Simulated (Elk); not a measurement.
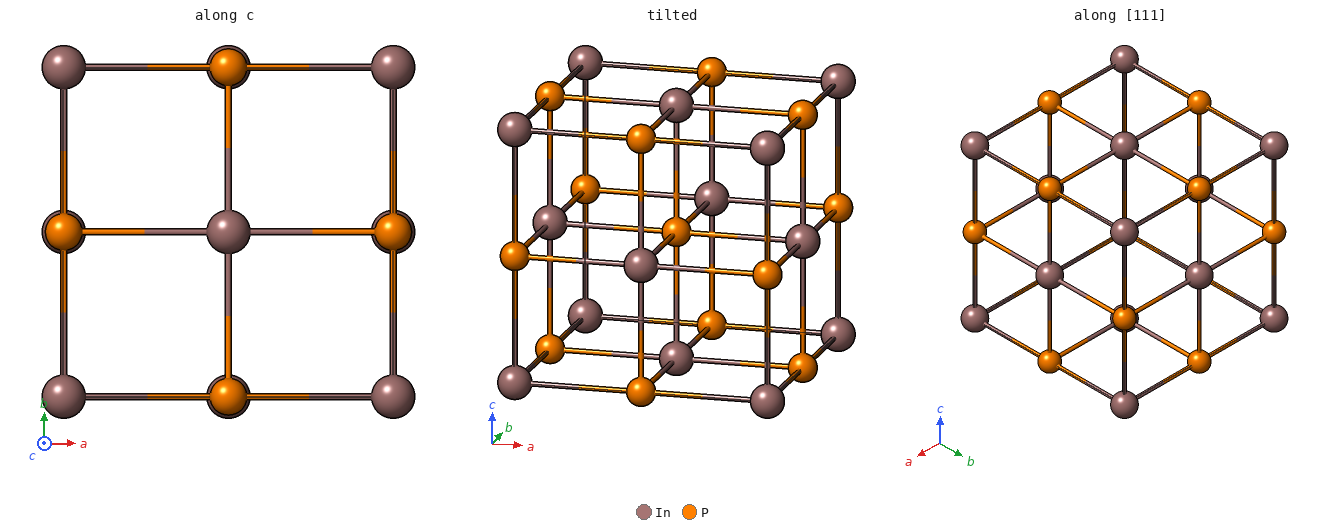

The crystal in a ball-and-stick representation, seen along the c axis, slightly off an axis and along [111]. The lines enclose the conventional unit cell; boundary atoms appear with their images. Cell: a = 5.710 Å, b = 5.710 Å, c = 5.710 Å, α = 90.00°, β = 90.00°, γ = 90.00°.

Caption:

- Formula: InP.
- Space group: Fm-3m (No. 225). Lattice: face-centred cubic.
- In terms of structure types, this is rock salt (NaCl type).
- Cell content 4 In, 4 P; Z = 4.
- Each In atom has six P in an octahedral arrangement at about 2.9 Å around it. P is linked to six In in an octahedral arrangement at about 2.9 Å.
- The bonds build a three-dimensional framework.

The model was built from a structure as deposited in the Crystallography Open Database. Earlier steps of the study may have refined or changed the cell and positions. Elk was used for an electronic-structure calculation on it.

Timing: the Elk run behind this (2 atoms in its input) needed 15 s (wall time) on one thread of Arm Neoverse V1. Launch command: `OMP_NUM_THREADS=1 elk`. The host was shared, so the time is rough.
